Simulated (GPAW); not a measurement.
# Core-hole calculation of the Mg K edge in LiMg (P-6m2), part 3 of 3

Aim: the near-edge shape at the Mg K edge of LiMg (P-6m2), and what the core hole does to it.

GPAW 26.7.0; X-ray absorption from dipole matrix elements to empty bands, plane-wave PAW LDA.

So far. Step 5 (Spectrum with XCH, Mg atom 1): The total-energy difference is 1307.25 eV. One term is added: -12.89 eV, since the hole is spin-paired here and a spin-polarised one costs that much less in the free atom (computed apart). The photon energy is then 1294.36 eV. The tabulated edge of the element is 1303 eV. The functional leaves an error in such absolute values: in the free atom LDA prices this hole 6.5 eV below PBE (computed apart), and PBE is itself good to a few eV.

### Step 8. Spectrum with XCH, Mg atom 1

A smaller cell brings the holes closer; here they are 3.1 Å apart.

Changed against the first core-hole run: supercell atoms from 16 to 4; the field's mesh follows (4×4×4 to 9×9×3).

xas.py reads:

```python
import numpy as np
from ase import Atoms
from ase.parallel import parprint, paropen
from gpaw import GPAW, PW, FermiDirac, Mixer, MixerDif, setup_paths
from gpaw.test import gen
setup_paths.insert(0, '.')
gen('Mg', name='fch1s', xcname='LDA', corehole=(1, 0, 1), write_xml=True)
from gpaw.mpi import world
world.barrier()

atoms = Atoms('Mg2Li2',
    cell=[[1.55424876, -2.69203782, 0],
     [-1.55424876, -2.69203782, 0],
     [0, 0, -10.05093536]],
    scaled_positions=[[0.33333333, 0.33333333, 0.75],
     [0.33333333, 0.33333333, 0.25],
     [0, 0, 0],
     [0, 0, 0.5]],
    pbc=True)
atoms.calc = calc = GPAW(legacy_gpaw=True, mode=PW(500), xc='LDA', setups={0: 'fch1s'},
    kpts={'size': (9, 9, 3), 'gamma': True}, occupations=FermiDirac(0.1),
    charge=-1, mixer=Mixer(0.1, 5, 50), maxiter=150,
    convergence={'density': 0.0001}, txt='scf.txt')
energy = atoms.get_potential_energy() + calc.get_reference_energy()
ef = calc.get_fermi_level()
out = dict(energy=energy, fermi=ef, forces=atoms.get_forces().tolist())
parprint(f'all-electron energy {energy:.4f} eV, Fermi level {ef:.4f} eV')
ev = np.array([[calc.get_eigenvalues(k, s) for k in range(len(calc.get_ibz_k_points()))] for s in range(calc.get_number_of_spins())])
out['homo'], out['lumo'], out['counts'] = ev[ev < ef].max(), ev[ev > ef].min(), sorted(set((ev < ef).sum((0, 2)).tolist()))
out['filled'] = (ev[:, 0] < ef).sum(1).tolist()

from ase.units import Ha
from gpaw.xas import dipole_matrix_elements
nb = int(calc.get_number_of_electrons() / 2) + 53
top, nb = nb, nb + 8 + nb // 12
nscf = calc.fixed_density(kpts={'size': (11, 11, 3), 'gamma': True}, nbands=nb,
    convergence={'bands': top, 'eigenstates': 1e-5}, maxiter=60, txt='nscf.txt')
cell = atoms.cell.array
ops = [cell.T @ U.T @ np.linalg.inv(cell.T) for U in nscf.wfs.kd.symmetry.op_scc]
E = np.arange(-6, 34, 0.1)
fwhm = np.interp(E, [4, 25], [0.9, 3.5])
Y, X, zero, highest = 0, 0, 1e9, 1e9
for spin in range(nscf.get_number_of_spins()):
    wfs = nscf.wfs
    A = dipole_matrix_elements(wfs.setups[0])
    eps = np.zeros((wfs.kd.nibzkpts, nb))
    d = np.zeros((3, A.shape[1], wfs.kd.nibzkpts, nb), complex)
    for kpt in wfs.kpt_u:
        if kpt.s == spin and 0 in kpt.P_ani:
            eps[kpt.k] = kpt.eps_n * Ha
            d[:, :, kpt.k] = (kpt.weight * wfs.nspins / 2) ** 0.5 * np.inner(A, kpt.P_ani[0])
    world.sum(eps)
    world.sum(d)
    T = np.einsum('amkn,bmkn->abkn', d, d.conj()).real
    T = sum(np.einsum('ai,ijkn,bj->abkn', R, T, R) for R in ops) / len(ops)
    empty = eps > ef
    zero, highest = min(zero, eps[empty].min()), min(highest, eps[:, top - 1].min())
    lines = [(eps, T, empty)] if spin == 0 else lines + [(eps, T, empty)]
for eps, T, empty in lines:
    f = np.einsum('aakn->akn', T).reshape(3, -1)
    x = eps.ravel() - zero
    w = np.interp(x, E, fwhm) / 2.35482
    g = np.exp(-0.5 * ((E[:, None] - x) / w) ** 2) / (w * (2 * np.pi) ** 0.5)
    Y = Y + (f * empty.ravel()) @ g.T
    X = X + (f * ~empty.ravel()) @ g.T
out.update(E=E.round(2).tolist(), xas=Y.tolist(), xes=X.tolist(), zero=zero, valid=highest - zero, nk=len(eps), nb=nb)
for i in range(0, len(E), 10):
    parprint(f'{E[i]:7.2f}', *(f'{v:10.3e}' for v in Y[:, i]))
import json
with paropen('out.json', 'w') as f:
    json.dump(out, f)
```

Started as:

```
OMP_NUM_THREADS=1 mpirun -n 4 gpaw python xas.py
```

Numbers of over 12 decimals in the logs are rounded to 6 here.

Log:

```text
Input parameters:
  charge: -1
  convergence: {density: 0.0001}
  kpts: {gamma: True,
         size: (9, 9, 3)}
  maxiter: 150
  mixer: {backend: pulay,
          beta: 0.1,
          method: separate,
          nmaxold: 5,
          weight: 50}
  mode: {ecut: 500.0,
         name: pw}
  occupations: {fixmagmom: False,
                name: fermi-dirac,
                width: 0.1}
  setups: {0: fch1s}

Initialize ...

[...]
3p(0) :    -0.343172     1.000690
*d    :     0.000000
--------------------------------

Diagonalizing with gridspacing h=0.050

state   all-electron     PAW
-------------------------------
2s:      -4.035788    -4.036322
2p:      -2.903993    -2.904657
*d:                   -0.118527
*f:                   -0.020612
-------------------------------
all-electron energy -9954.3329 eV, Fermi level 2.0660 eV
[...]
32.00  7.352e-06  7.352e-06  7.208e-06
  33.00  6.951e-06  6.951e-06  6.968e-06
[key lines of the parts left out:]
Converged after 17 iterations.
Dipole moment: (0.000000, 4.228433, 0.082362) |e|*Ang
Free energy:    -16.474582
Fermi level: 2.06596
```

Elapsed: 31 s, on 4 MPI ranks of Arm Neoverse V2, shared host; peak memory 0.26 GiB.

These settings depart from the first run's and aren't meant as converged.

The scaled spectrum changes by 15 % r.m.s. Another feature, at 6.1 eV (1.54), becomes the highest below 16 eV; the one at 10.0 eV (1.36) is now at 10.2 eV (1.44).

```tsv
E (eV)	first run	this run
-2.0	0.00	0.00
-0.5	0.08	0.12
1.0	0.85	0.80
2.5	0.98	1.12
4.0	1.01	1.09
5.5	1.04	1.36
7.0	1.21	1.31
8.5	1.28	1.08
10.0	1.36	1.43
11.5	1.16	1.17
13.0	1.13	1.06
14.5	1.02	0.91
16.0	0.84	0.74
17.5	0.69	0.60
19.0	0.59	0.51
20.5	0.59	0.46
22.0	0.64	0.53
23.5	0.67	0.61
25.0	0.62	0.65
26.5	0.59	0.75
28.0	0.68	0.91
29.5	0.84	0.94
31.0	0.89	0.87
```

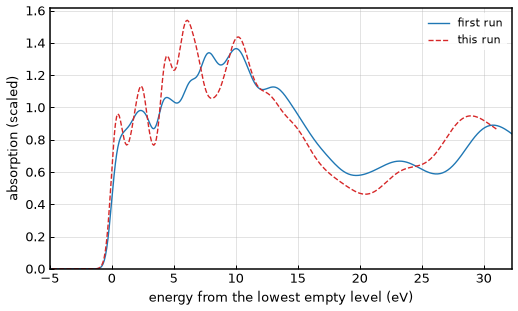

This run beside the first core-hole run.

### Step 9. What the core hole does

Both curves are counted from their own zero, so only the shift of weight within the empty states shows.

```tsv
E (eV)	no hole	XCH
-2.0	0.00	0.00
-1.0	0.00	0.00
0.0	0.49	0.42
1.0	0.56	0.85
2.0	0.74	0.96
3.0	0.76	0.91
4.0	0.66	1.01
5.0	0.83	1.03
6.0	0.79	1.12
7.0	0.90	1.21
8.0	1.02	1.33
9.0	1.06	1.27
10.0	1.23	1.36
11.0	1.33	1.24
12.0	1.29	1.11
13.0	1.28	1.13
14.0	1.32	1.07
15.0	1.34	0.96
16.0	1.23	0.84
17.0	1.09	0.74
18.0	0.97	0.65
19.0	0.84	0.59
20.0	0.75	0.58
21.0	0.72	0.60
22.0	0.72	0.64
23.0	0.72	0.67
24.0	0.72	0.66
25.0	0.70	0.62
26.0	0.66	0.59
27.0	0.62	0.61
28.0	0.63	0.68
29.0	0.70	0.79
30.0	0.80	0.87
31.0	0.88	0.89
32.0	0.91	0.85
```

With each curve scaled to its own mean, the area from −2 to 6 eV with the hole is 5.7 against 4.4, and the centre of weight from −1 to 20 eV moves by -1.2 eV: the hole pulls the absorber's empty states down.

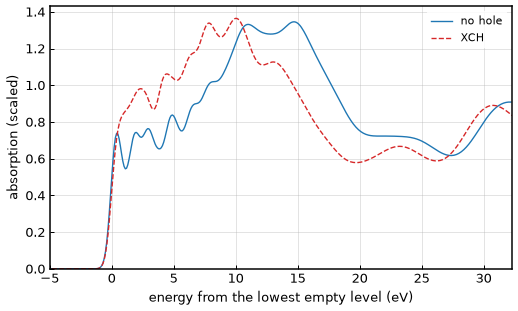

The Mg K edge with and without the core hole, each from its own zero; the highest intensity below 16 eV lies at 10.0 eV with the hole.

### Step 10. Summary of results

| Property | Result |
| --- | --- |
| absorber and edge | Mg K, atom 1 of the ground-state input (counted from 1) |
| surroundings | 6 Li at 3.09 Å and 6 Mg at 3.11 Å (anticuboctahedral, as in hcp, site symmetry -6m2) |
| highest intensity below 16 eV | 10.0 eV above the zero, height 1.36 |
| photon energy of the zero, with the added terms | 1294.4 eV (raw 1307.3 eV; LDA puts this hole about 6 eV below PBE, itself good to a few eV) |

The Mg K edge of atom 1, with 6 Li at 3.09 Å and 6 Mg at 3.11 Å (anticuboctahedral, as in hcp, site symmetry -6m2), has its highest intensity of the first 16 eV at 10.0 eV above the zero, near 1304 eV in photon energy (LDA puts this hole about 6 eV below PBE, itself good to a few eV), 1.4 times the mean level of the first 20 eV (Gaussian full width 0.9 eV up to 4 eV, rising linearly to 3.5 eV at 25 eV). With each curve scaled to its own mean, the area from −2 to 6 eV with the hole is 5.7 against 4.4, and the centre of weight from −1 to 20 eV moves by -1.2 eV: the hole pulls the absorber's empty states down. Changing the core hole to FCH alters the shape by 1 % r.m.s., so the result is insensitive to this choice. A cell with holes 3.1 Å apart changes the curve by 15 % r.m.s. (14 % after the best shift). At the Mg K edge of atom 1 polarisation matters most near 9.9 eV, where the curves differ by 0.7 on this scale. The structure is a computed Materials Project entry and may be a hypothetical form.

[Banner, clock and machine lines of the logs are left out without a mark of their own.]

[Logs are printed without paths, hosts, clocks, repeated set-up lines and the standing remarks that a program may print on its own settings, such as how far it seeks lower states.]

[Hosts, paths, dates, database ids (printed as entryN), source tags and the programs' standing remarks are cut or masked in the printed files.]

[Lists of maxima count a maximum above −3 eV only where it reaches 4 % of the highest in the window and stands out from its surroundings by 2 % of it (1.5 % where it reaches 55 %); shoulders and weaker maxima are passed over, and of the rest the first, up to two pre-edge ones and the few strongest are named.]
